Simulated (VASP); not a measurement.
# Which axis? Three views of HgPd

HgPd in the tetragonal space group P4/mmm; a = 2.999 Å and c = 3.655 Å. Cell and atoms were relaxed with PBEsol with D3(BJ) dispersion in VASP.

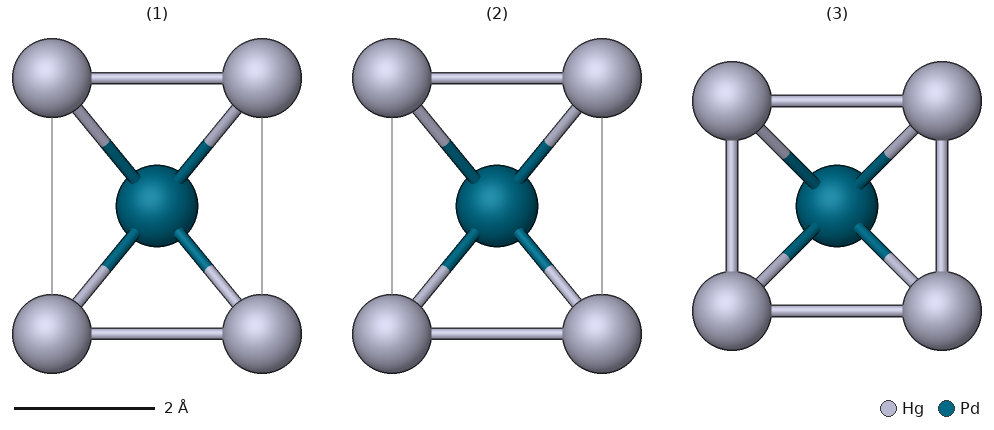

**Which panel looks down c?** Panel (3). Down c the outline of a tetragonal cell is a square, 3.00 Å on a side. The other two show rectangles of 3.00 by 3.65 Å.

Atoms that lie behind one another merge in such a view: the 9 balls drawn show at 5 places down a, 5 places down b and 5 places down c.

The relaxed cell's volume is 3.0 % smaller than the measured one.

Run time: 49 s on 2 MPI ranks of AMD EPYC 7R43 (Zen 3), shared host (VASP, cell relaxation, PBEsol+D3(BJ), HgPd, 2 atoms, k-mesh 6×6×5, cutoff 520 eV).
